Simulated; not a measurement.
## Single-point calculation of TlCl (charge +0.5)

The run: single-point calculation of TlCl (2 atoms in the cell, total charge +0.5). Method and program: DFT r2SCAN, scalar-relativistic, plane waves, PAW, no spin polarisation.

The structure derives from a Materials Project entry. Figures and captions count atoms from 1; the log counts them from 0 in places.

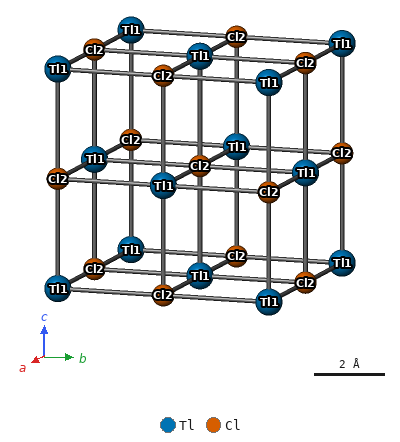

**Figure 1.** The input geometry (ball-and-stick view of the cell 4 times as large as that of the calculation, set on its symmetry axes, seen slightly off an axis; atoms are numbered from 1 in the order of the input). Near neighbours in the crystal (not all of them lie inside the picture): Tl has 6 Cl at 3.22 Å; Cl has 6 Tl at 3.22 Å.

Input file
```yaml
crystal:
  lattice:
    - [0.0, 3.2195507644, 3.2195507644]
    - [3.2195507644, 0.0, 3.2195507644]
    - [3.2195507644, 3.2195507644, 0.0]
  atoms:
    - { symbol: Tl, position: [0.0, 0.0, 0.0] }
    - { symbol: Cl, position: [0.5, 0.5, 0.5] }
total_charge: 0.5
basis:
  ecutwfc: 500
  fft_grid_basis: typed
kpoints:
  mp_grid: { grid: [8, 8, 8] }
hamiltonian:
  xc: r2scan
scf:
  occupations: { method: gaussian, width: 0.05 }
output:
  forces: true
  stress: true
  eigenvalues: true
  bader: true
  write_density: true
  volumetric_format: npy
```

Launch command:
```bash
dft run input.yaml --threads 1 --pin off --max-ram 2560MiB --backend cpu --events-out ev --progress --plain --runs-dir out
```

Output
```
Engine: dft, x86_64-unknown-linux-gnu
Pseudopotentials: kind: paw
Pseudopotential: Tl, paw, valence charge 13, recommended cutoff 500 eV (meta_gga), Tl.paw
Pseudopotential: Cl, paw, valence charge 7, recommended cutoff 500 eV (meta_gga), Cl.paw
Functional definition: r2SCAN
  parameter k0 = 0.174
  parameter k1 = 0.065
  parameter a1 = 4.9479
  exchange = r2scan_x(k0 = k0, k1 = k1, a1 = a1)
  correlation = r2scan_c
Crystal: 2 atoms, lattice volume = 66.745 Å³
Basis set: ecut = 500 eV, 1687 PW (Γ), exchange–correlation on 144×144×144 points (64 copies of the dense FFT grid, shifted against one another)
Bands: 14, of which v1, the nominal top of the filled ones, is band 10 counted from 1 (9 counted from 0)
Symmetry: 48 space group operations
Space group: Fm-3m (ITA 225), of the structure as read, at distance tolerance 4.1e-5 Å
k-points: 29 of 512
Non-local potential: Tl, projectors of the file, l = 0: 2, l = 1: 2, l = 2: 2, l = 3: 1
Non-local potential: Cl, projectors of the file, l = 0: 2, l = 1: 2, l = 2: 2
PAW form: soft (Blöchl's): semilocal exchange-correlation on the pseudo side does not see the compensation charge
PAW frozen core: Tl, regenerated for the run's functional (the file was generated under x = pbe(κ = 0.804, μ = 0.2195149727645171), c = pbe(β = 0.06672455060314922))
PAW frozen core: Cl, regenerated for the run's functional (the file was generated under x = pbe(κ = 0.804, μ = 0.2195149727645171), c = pbe(β = 0.06672455060314922))
PAW one-centre angular grid: Tl, 590 points (default); XC on 160 Gauss nodes
PAW one-centre angular grid: Cl, 302 points (default); XC on 160 Gauss nodes
Initial density: superposition of atomic densities (neutral atoms scaled as one to the charged cell's electrons: chi_scale 0, normalization atom), corrected by the library's trained network
Initial wavefunctions: pseudopotential atomic-orbital guess
Functional: x = r2scan, c = r2scan; τ floored in thin density (d = 2e-4 eV/Å³)
SCF iter   1: F=—  HF=-12546.376490 eV  |F-HF|=—  |Δ(HF+E_count)|=         —  Δρ=3.83e-2  dr2=1.10e0  dr2_τ=4.03e-2  ethr=1.77e-3  ⟨swp⟩=5.8  Hψ=2548  notcnv=0
preconditioner: auto → LDOS  [insulator: Δε(μ)=0.061 eV  Ē_g=14.594 eV  σ=0.050 eV  W_gap=0.56  n_scr=14 (ndim 8)  ℏωp=20.1 eV  f_vac=0.070  D(μ)=3.83/eV (n_scr^D=26)  ε∞_Penn≈2.9  β→1.0]
SCF iter   2: F=—  HF=-12545.957613 eV  |F-HF|=—  |Δ(HF+E_count)|=   4.19e-1  Δρ=2.84e-2  dr2=3.47e-1  dr2_τ=5.46e-2  ethr=1.77e-3  ⟨swp⟩=3.0  Hψ=1122  notcnv=0  defer=4
SCF iter   3: F=—  HF=-12545.887482 eV  |F-HF|=—  |Δ(HF+E_count)|=   7.01e-2  Δρ=6.77e-3  dr2=6.44e-2  dr2_τ=3.17e-4  ethr=1.77e-3  ⟨swp⟩=2.9  Hψ=816  notcnv=0  defer=4
SCF iter   4: F=—  HF=-12545.880013 eV  |F-HF|=—  |Δ(HF+E_count)|=   7.47e-3  Δρ=4.46e-3  dr2=2.78e-2  dr2_τ=1.07e-4  ethr=3.30e-4  ⟨swp⟩=2.0  Hψ=619  notcnv=0  defer=4
SCF iter   5: F=—  HF=-12545.872821 eV  |F-HF|=—  |Δ(HF+E_count)|=   7.19e-3  Δρ=1.68e-3  dr2=4.52e-3  dr2_τ=6.33e-5  ethr=1.42e-4  ⟨swp⟩=2.6  Hψ=584  notcnv=0  defer=4
SCF iter   6: F=—  HF=-12545.871772 eV  |F-HF|=—  |Δ(HF+E_count)|=   1.05e-3  Δρ=1.78e-4  dr2=3.55e-5  dr2_τ=1.19e-6  ethr=2.32e-5  ⟨swp⟩=2.4  Hψ=729  notcnv=0  defer=4
SCF iter   7: F=—  HF=-12545.871783 eV  |F-HF|=—  |Δ(HF+E_count)|=   1.06e-5  Δρ=1.94e-5  dr2=1.59e-7  dr2_τ=3.27e-8  ethr=1.82e-7  ⟨swp⟩=2.0  Hψ=702  notcnv=0  defer=4
SCF iter   8: F=-12545.871783 eV  HF=-12545.871783 eV  |F-HF|=4.71e-9  |Δ(HF+E_count)|=   7.02e-7  Δρ=3.57e-6  dr2=7.36e-9  dr2_τ=1.00e-9  ethr=5.13e-10  ⟨swp⟩=6.7  Hψ=2146  notcnv=0
SCF 1 converged in 8 iterations: F = -12545.871783 eV  dr2 = 7.36e-9
  greatest PAW one-centre occupation: 0.966 electrons in one spin orbital (limit 2), on the Tl atom at site 0 (counted from 0), in its partial waves of l = 2
SCF converged after 8 iterations
Free energy (F): -12545.871783 eV
Harris-Foulkes:  -12545.871783 eV  (|F-HF|=4.71e-9)
Internal energy: -12545.866282 eV  (E = F + TS)
E sigma→0 (E₀):  -12545.869033 eV
Entropy (-TS):   -0.005501 eV (-2.751 meV/atom)
Fermi energy:    2.551284 eV
--- Per-component energies (eV) ---
  E_band       = -86.200281
  E_kinetic    = 486.630376
  E_local      = -1350.602925  (includes V_loc(G=0)·N_el)
  E_nonlocal   = 345.791011
  E_hartree    = 484.935746
  E_xc         = -316.214338
  E_vxc        = -282.273003  (∫ρ·V_xc dr)
  E_paw        = -10857.965381  (= ΣΔE_a)
  E_vpaw       = -274.499919  (= ΣTr[D̂ρ^β])
  E_aug_tail   = 0.000055  (compensation charges beyond the density's cutoff)
  E_vtau       = 18.881247  (kinetic-family band-sum trace: ∫τ·v_τ [+ j·A + Jᵃ·Aᵃ] dr)
  E_ewald      = -1339.344180
  E_core_change = 0.903354  (= ΣΔE_core)
  E_smearing   = -0.005501  (= −TS)
  E_closure    = -0.000000  (closes the sum)
  E_deformation_potential = 5.036459  (in the stress; not in F)
  Σ components = -12545.871783   (vs F -12545.871783, Δ=0.00e0)
--- Forces (eV/Å), atoms counted from 1 ---
  atom   1  Tl    -0.00000000     0.00000000    -0.00000000
  atom   2  Cl     0.00000000    -0.00000000     0.00000000
  max |Σ_I F_I| component: 8.41e-30 eV/Å
--- Stress (GPa, compression-positive) ---
       -2.381297       0.000000       0.000000
        0.000000      -2.381297       0.000000
        0.000000      -0.000000      -2.381297
  P = ⅓ Tr σ = -2.3813 GPa (-23.813 kbar)
--- Band table (eV; the first three rows and the last of 29) ---
  k-point 0: bands = ["-11.4771", "-6.8344", "-6.8344", "-6.8344", "-6.8117", "-6.8117", "-0.4597", "1.1607", "1.1607", "1.1607", "10.9352", "10.9352", "10.9352", "12.9231"]
  k-point 1: bands = ["-11.4566", "-6.8343", "-6.8317", "-6.8317", "-6.8149", "-6.8149", "-0.7420", "1.1816", "1.1816", "1.5253", "9.7208", "10.4255", "10.4255", "12.7117"]
  k-point 2: bands = ["-11.4064", "-6.8382", "-6.8382", "-6.8347", "-6.8097", "-6.8097", "-1.2031", "1.2337", "1.2337", "2.2214", "8.0784", "9.5870", "9.5870", "12.6160"]
  k-point 28: bands = ["-11.3371", "-6.8217", "-6.8217", "-6.8216", "-6.7825", "-6.7313", "-0.7335", "0.4307", "0.4307", "2.2006", "8.4038", "8.8656", "8.8656", "13.8072"]
--- Bader charges: 2 sites ---
  site symbol  charge [e]  shift [e]
     0     Tl      0.9803     0.0000
     1     Cl     -0.4803     0.0000
  estimated error of the sums over rays = 3.1e-5 e
```

Summary

| quantity | value |
| --- | --- |
| outcome | converged |
| space group (tolerance 0.01 Å) | Fm-3m (225) |
| electrons treated | 19.500 |
| free energy | −12545.8718 eV |
| Fermi energy | 2.551 eV |
| gap on the k-point mesh | none (metallic) |
| pressure | −2.38 GPa |
| largest force (length of the vector) | under 0.001 eV/Å |
| hardware | 1 thread of Intel Xeon (Granite Rapids), 128 GiB of memory available, shared host |
| wall time | 12 s |
| peak memory | 0.59 GiB |

Notes

Spin–orbit coupling is left out, which matters for Tl.
